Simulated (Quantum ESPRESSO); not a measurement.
# Mn2N: parallel and opposed starts, part 2 of 2

A self-consistent run ends on one state, which hangs on the start. Several orders of Mn2N are started in Quantum ESPRESSO and their energies compared.

Quantum ESPRESSO 7.5; LDA; plane waves with GBRV 1.5 LDA potentials, no spin-orbit coupling.

So far, largest spin moment in the atom's sphere (μB): step 2 (run 1, typed as ferro ++++++++) 1.76.

## Step 3: Start 2: antiferro +−+++−−−

File pw.in:

```
&CONTROL
  calculation = 'scf'
  prefix = 'pwscf'
  outdir = './tmp'
  pseudo_dir = './pseudo'
  disk_io = 'nowf'
/
&SYSTEM
  ibrav = 0
  nat = 12
  ntyp = 3
  ecutwfc = 40
  ecutrho = 280
  nbnd = 87
  occupations = 'smearing'
  smearing = 'fd'
  degauss = 0.00367493
  nspin = 2
  starting_magnetization(1) = 0.3
  starting_magnetization(2) = -0.3
  starting_magnetization(3) = 0
/
&ELECTRONS
  conv_thr = 2.4d-08
  electron_maxstep = 150
  mixing_beta = 0.3
/
ATOMIC_SPECIES
Mn1    54.9380 mn_lda_v1.5.uspp.F.UPF
Mn2    54.9380 mn_lda_v1.5.uspp.F.UPF
N      14.0070 n_lda_v1.2.uspp.F.UPF
CELL_PARAMETERS angstrom
   4.3907080402    0.0000000000    0.0000000000
   0.0000000000    5.6229210903    0.0000000000
   0.0000000000    0.0000000000    4.8724692401
ATOMIC_POSITIONS crystal
Mn1     0.7454643500    0.3765306000    0.0823664100
Mn2     0.2454643500    0.1234694000    0.9176335900
Mn1     0.7545356500    0.1234694000    0.5823664100
Mn1     0.2545356500    0.3765306000    0.4176335900
Mn1     0.7454643500    0.6234694000    0.5823664100
Mn2     0.2454643500    0.8765306000    0.4176335900
Mn2     0.7545356500    0.8765306000    0.0823664100
Mn2     0.2545356500    0.6234694000    0.9176335900
N       0.0000000000    0.3721698000    0.7500000000
N       0.5000000000    0.1278302000    0.2500000000
N       0.0000000000    0.6278302000    0.2500000000
N       0.5000000000    0.8721698000    0.7500000000
K_POINTS automatic
4 4 4 0 0 0
```

Launch:

```sh
> OMP_NUM_THREADS=1 mpirun -n 4 pw.x -nk 4 -in pw.in > pw.out
```

Output:

```text
[banner, memory and clock lines left out]
Program PWSCF v.7.5 starts

     bravais-lattice index     =            0
     lattice parameter (alat)  =       8.2972  a.u.
     unit-cell volume          =     811.7873 (a.u.)^3
     number of atoms/cell      =           12
     number of atomic types    =            3
     number of electrons       =       140.00
     number of Kohn-Sham states=           87
     kinetic-energy cutoff     =      40.0000  Ry
     charge density cutoff     =     280.0000  Ry
     scf convergence threshold =      2.4E-08
     mixing beta               =       0.3000
     number of iterations used =            8  plain     mixing
     Exchange-correlation= SLA  PZ   NOGX NOGC
                           (   1   1   0   0   0   0   0)

     celldm(1)=   8.297236  celldm(2)=   0.000000  celldm(3)=   0.000000
     celldm(4)=   0.000000  celldm(5)=   0.000000  celldm(6)=   0.000000

     crystal axes: (cart. coord. in units of alat)
               a(1) = (   1.000000   0.000000   0.000000 )
               a(2) = (   0.000000   1.280641   0.000000 )
               a(3) = (   0.000000   0.000000   1.109723 )

     reciprocal axes: (cart. coord. in units 2 pi/alat)
               b(1) = (  1.000000  0.000000  0.000000 )
               b(2) = (  0.000000  0.780859  0.000000 )
               b(3) = (  0.000000  0.000000  0.901126 )

     PseudoPot. # 1 for Mn read from file:
     mn_lda_v1.5.uspp.F.UPF
     Pseudo is Ultrasoft + core correction, Zval = 15.0

     PseudoPot. # 2 for Mn read from file:
     mn_lda_v1.5.uspp.F.UPF
     Pseudo is Ultrasoft + core correction, Zval = 15.0

     PseudoPot. # 3 for N  read from file:
     n_lda_v1.2.uspp.F.UPF
     Pseudo is Ultrasoft + core correction, Zval =  5.0

     atomic species   valence    mass     pseudopotential
     Mn1              15.00    54.93800     Mn( 1.00)
     Mn2              15.00    54.93800     Mn( 1.00)
     N                 5.00    14.00700     N ( 1.00)

     Starting magnetic structure
     atomic species   magnetization
     Mn1             0.300
     Mn2            -0.300
     N               0.000

     No symmetry found

   Cartesian axes

     site n.     atom                  positions (alat units)
         1        Mn1    tau(   1) = (   0.7454643   0.4822006   0.0914039  )
         2        Mn2    tau(   2) = (   0.2454643   0.1581200   1.0183190  )
         3        Mn1    tau(   3) = (   0.7545357   0.1581200   0.6462653  )
         4        Mn1    tau(   4) = (   0.2545357   0.4822006   0.4634576  )
         5        Mn1    tau(   5) = (   0.7454643   0.7984405   0.6462653  )
         6        Mn2    tau(   6) = (   0.2454643   1.1225211   0.4634576  )
         7        Mn2    tau(   7) = (   0.7545357   1.1225211   0.0914039  )
         8        Mn2    tau(   8) = (   0.2545357   0.7984405   1.0183190  )
         9        N      tau(   9) = (   0.0000000   0.4766159   0.8322922  )
        10        N      tau(  10) = (   0.5000000   0.1637046   0.2774307  )
        11        N      tau(  11) = (   0.0000000   0.8040251   0.2774307  )
        12        N      tau(  12) = (   0.5000000   1.1169365   0.8322922  )

     number of k points=    36  Fermi-Dirac smearing, width (Ry)=  0.0037
                       cart. coord. in units 2pi/alat
        k(    1) = (   0.0000000   0.0000000   0.0000000), wk =   0.0156250
        k(    2) = (   0.0000000   0.0000000   0.2252815), wk =   0.0312500
        k(    3) = (   0.0000000   0.0000000  -0.4505629), wk =   0.0156250
        k(    4) = (   0.0000000   0.1952147   0.0000000), wk =   0.0312500
        k(    5) = (   0.0000000   0.1952147   0.2252815), wk =   0.0312500
        [... 31 further k-points ...]

     Dense  grid:    64209 G-vectors     FFT dimensions: (  45,  60,  50)

     Smooth grid:    27743 G-vectors     FFT dimensions: (  36,  45,  40)

     Check: negative core charge=   -0.000067
     Generating pointlists ...
     new r_m :   0.1828 (alat units)  1.5164 (a.u.) for type    1
     new r_m :   0.1828 (alat units)  1.5164 (a.u.) for type    2
     new r_m :   0.1828 (alat units)  1.5164 (a.u.) for type    3

     Initial potential from superposition of free atoms

     starting charge     135.9994, renormalised to     140.0000
     Starting wfcs are  120 randomized atomic wfcs

     Self-consistent Calculation

     iteration #  1     ecut=    40.00 Ry     beta= 0.30
     Davidson diagonalization with overlap
     ethr =  1.00E-02,  avg # of iterations =  2.0

     total energy              =   -1767.66824236 Ry
     estimated scf accuracy    <      11.60348729 Ry

     total magnetization       =    -0.00 Bohr mag/cell
     absolute magnetization    =    21.16 Bohr mag/cell

     iteration #  2     ecut=    40.00 Ry     beta= 0.30
     Davidson diagonalization with overlap
     ethr =  8.29E-03,  avg # of iterations =  2.1

     total energy              =   -1770.02507245 Ry
     estimated scf accuracy    <       0.95415156 Ry

     total magnetization       =    -0.00 Bohr mag/cell
     absolute magnetization    =    24.28 Bohr mag/cell

     [... further iterations left out ...]

     iteration # 63     ecut=    40.00 Ry     beta= 0.30
     Davidson diagonalization with overlap
     ethr =  1.77E-11,  avg # of iterations =  2.0

     total energy              =   -1770.41232060 Ry
     estimated scf accuracy    <       0.00000005 Ry

     total magnetization       =    -0.00 Bohr mag/cell
     absolute magnetization    =    14.81 Bohr mag/cell

     iteration # 64     ecut=    40.00 Ry     beta= 0.30
     Davidson diagonalization with overlap
     ethr =  1.77E-11,  avg # of iterations =  4.6

     Magnetic moment per site  (integrated on atomic sphere of radius R)
     atom   1 (R=0.183)  charge= 11.9996  magn=  1.3614
     atom   2 (R=0.183)  charge= 12.0030  magn= -1.5694
     atom   3 (R=0.183)  charge= 12.0009  magn=  1.5742
     atom   4 (R=0.183)  charge= 11.9983  magn=  1.7829
     atom   5 (R=0.183)  charge= 12.0015  magn=  1.5687
     atom   6 (R=0.183)  charge= 12.0012  magn= -1.3620
     atom   7 (R=0.183)  charge= 11.9999  magn= -1.7831
     atom   8 (R=0.183)  charge= 11.9993  magn= -1.5744
     atom   9 (R=0.183)  charge=  4.2286  magn= -0.0226
     atom  10 (R=0.183)  charge=  4.2271  magn= -0.0080
     atom  11 (R=0.183)  charge=  4.2288  magn=  0.0081
     atom  12 (R=0.183)  charge=  4.2270  magn=  0.0226

     End of self-consistent calculation

     [... lines left out ...]
     the Fermi energy is    16.8021 ev

!    total energy              =   -1770.41232064 Ry
     estimated scf accuracy    <          9.0E-09 Ry
     smearing contrib. (-TS)   =      -0.00924517 Ry
     internal energy E=F+TS    =   -1770.40307546 Ry

     The total energy is F=E-TS. E is the sum of the following terms:
     one-electron contribution =    -731.03150378 Ry
     hartree contribution      =     444.05345770 Ry
     xc contribution           =    -231.16007178 Ry
     ewald contribution        =   -1252.26495761 Ry

     total magnetization       =    -0.00 Bohr mag/cell
     absolute magnetization    =    14.81 Bohr mag/cell

     convergence has been achieved in  64 iterations
```

It took 13 min on 4 MPI ranks of Arm Neoverse V1, shared host; peak memory 0.93 GiB.

Spin moment in the atom's sphere by atom:

```csv
atom,spin moment in the atom's sphere (μB)
Mn1,1.36
Mn2,-1.57
Mn3,1.57
Mn4,1.78
Mn5,1.57
Mn6,-1.36
Mn7,-1.78
Mn8,-1.57
N9,-0.02
N10,-0.01
N11,0.01
N12,0.02
```

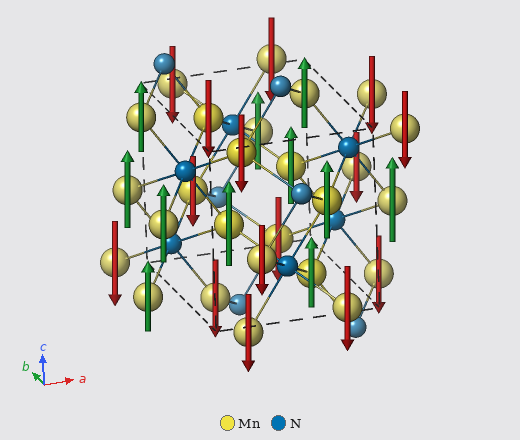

Spin moment in the atom's sphere as arrows, the longest 1.78 μB. Up and down stand for the sign. Arrows give size and sign along the axis of quantisation, drawn up and down the page. The two directions have two colours. Some periodic images of atoms are drawn too.

Numbers from this step:

| Quantity | Value |
| --- | --- |
| smearing term TS | 0.1258 eV |
| magnetization | 0 μB |
| absolute magnetization | 14.81 μB |
| final state | antiferromagnetic |

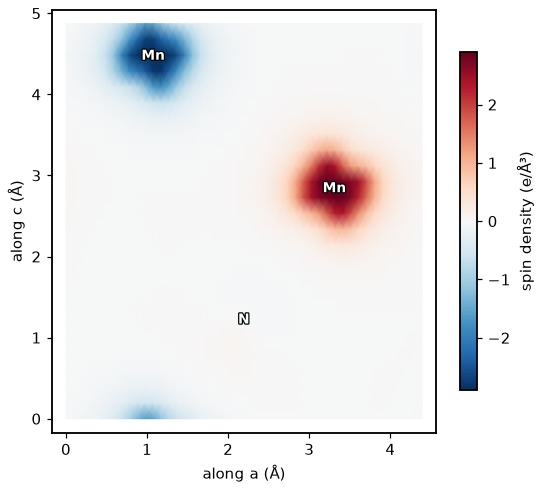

Spin density in the ac plane at fractional y = 0.123, with atoms of Mn and N within 0.2 Å of it.

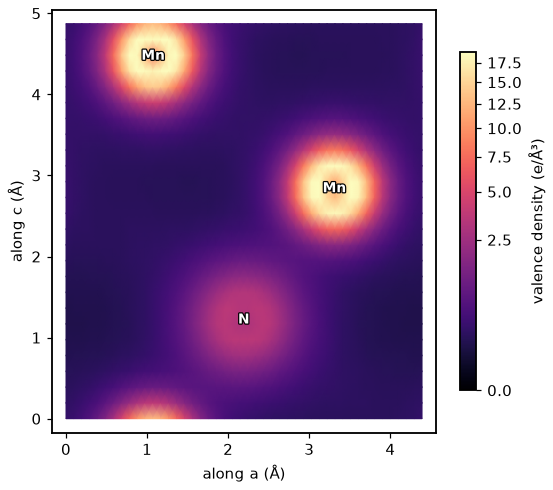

Valence density in the ac plane at fractional y = 0.123, with atoms of Mn and N within 0.2 Å of it. It is the smooth field of the valence electrons, not physical close to the nuclei. The colour scale is stretched toward low values.

## Step 4: Start 3: antiferro +−+−+−−+

pw.in, as its differences from that of step 3:

```diff
@@ -39,3 +39,3 @@
 Mn1     0.7545356500    0.1234694000    0.5823664100
-Mn1     0.2545356500    0.3765306000    0.4176335900
+Mn2     0.2545356500    0.3765306000    0.4176335900
 Mn1     0.7454643500    0.6234694000    0.5823664100
@@ -43,3 +43,3 @@
 Mn2     0.7545356500    0.8765306000    0.0823664100
-Mn2     0.2545356500    0.6234694000    0.9176335900
+Mn1     0.2545356500    0.6234694000    0.9176335900
 N       0.0000000000    0.3721698000    0.7500000000
```

Output:

```text
     [... lines left out ...]
Program PWSCF v.7.5 starts
     [... lines left out ...]
     number of atoms/cell      =           12
     [... lines left out ...]
     number of electrons       =       140.00
     number of Kohn-Sham states=           87
     kinetic-energy cutoff     =      40.0000  Ry
     charge density cutoff     =     280.0000  Ry
     scf convergence threshold =      2.4E-08
     [... lines left out ...]
     No symmetry found
     [... lines left out ...]
     number of k points=    36  Fermi-Dirac smearing, width (Ry)=  0.0037
     [... lines left out ...]
     iteration # 63     ecut=    40.00 Ry     beta= 0.30
     [... lines left out ...]
     Magnetic moment per site  (integrated on atomic sphere of radius R)
     atom   1 (R=0.183)  charge= 12.0013  magn=  1.3999
     atom   2 (R=0.183)  charge= 12.0030  magn= -1.4001
     atom   3 (R=0.183)  charge= 12.0012  magn=  1.8214
     atom   4 (R=0.183)  charge= 11.9996  magn= -1.8211
     atom   5 (R=0.183)  charge= 11.9995  magn=  1.6013
     atom   6 (R=0.183)  charge= 12.0012  magn= -1.6016
     atom   7 (R=0.183)  charge= 11.9996  magn= -1.9553
     atom   8 (R=0.183)  charge= 11.9980  magn=  1.9550
     atom   9 (R=0.183)  charge=  4.2319  magn= -0.0333
     atom  10 (R=0.183)  charge=  4.2303  magn=  0.0332
     atom  11 (R=0.183)  charge=  4.2342  magn=  0.0187
     atom  12 (R=0.183)  charge=  4.2326  magn= -0.0187
     [... lines left out ...]
     the Fermi energy is    16.8260 ev
!    total energy              =   -1770.43042698 Ry
     estimated scf accuracy    <       0.00000001 Ry
     smearing contrib. (-TS)   =      -0.00819702 Ry
     [... lines left out ...]
     total magnetization       =     0.00 Bohr mag/cell
     absolute magnetization    =    16.07 Bohr mag/cell
     convergence has been achieved in  63 iterations
```

Elapsed: 13 min, on 4 MPI ranks; peak memory 0.91 GiB.

Spin moment in the atom's sphere by atom:

```csv
atom,spin moment in the atom's sphere (μB)
Mn1,1.40
Mn2,-1.40
Mn3,1.82
Mn4,-1.82
Mn5,1.60
Mn6,-1.60
Mn7,-1.96
Mn8,1.96
N9,-0.03
N10,0.03
N11,0.02
N12,-0.02
```

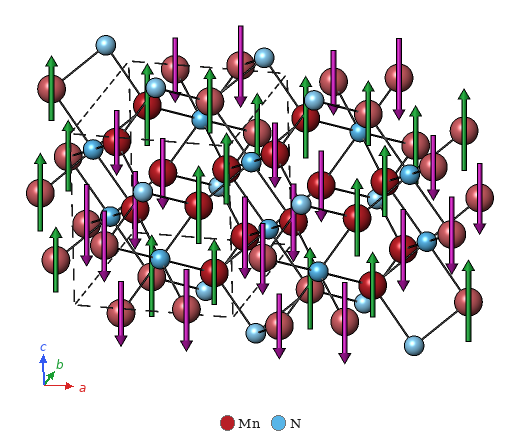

Spin moment in the atom's sphere as arrows, the longest 1.96 μB. Up and down stand for the sign. Arrows give size and sign along the axis of quantisation, drawn up and down the page. The two directions have two colours. 2×1×1 cells are drawn. Some periodic images of atoms are drawn too.

This step gave:

```
smearing term TS       : 0.1115 eV
magnetization          : 0 μB
absolute magnetization : 16.07 μB
final state            : antiferromagnetic
```

## Step 5: Ranking

An order is kept where moments of 0.15 μB or more survive with the typed signs; meshes match where a doubled cell samples the same k points as the first cell.

Orders:

```csv
start,final state,typed order kept,energy over the lowest (meV a seeded atom),largest site moment (μB),net moment (μB a cell of the first run),mesh matched,CPU time (s)
ferro ++++++++,ferromagnetic,yes,0,1.757,15.33,yes,626.1
antiferro +-+++---,antiferromagnetic,yes,68.44,1.783,0.001056,yes,3039
antiferro +-+-+--+,antiferromagnetic,yes,37.64,1.955,0,yes,3007
```

## Step 6: What came out

- lowest state found: ferromagnetic (from ferro ++++++++)
- largest site moment: 1.76 μB
- next state with moments: antiferromagnetic, 37.6 meV a seeded atom higher

In words: This is the lowest of 3 collinear or spinless starts, no proof of the ground state. No Hubbard term acts here. In such compounds local and semilocal functionals without one often delocalise the d electrons, and can shrink or lose moments and miss the size, sign and order of the couplings.

[Logs and program files are shortened in this print: banners, set-up blocks, solver, clock and traceback lines can be left out without a mark of their own.]

[Logs are printed without paths, hosts, clocks, repeated set-up lines and the standing remarks that a program may print on its own settings, such as how far it seeks lower states.]

[Hosts, paths, dates, database ids (printed as entryN), source tags and the programs' standing remarks are cut or masked in the printed files.]

[Where a cell is said to come from a database of computed structures, the database is the Materials Project.]
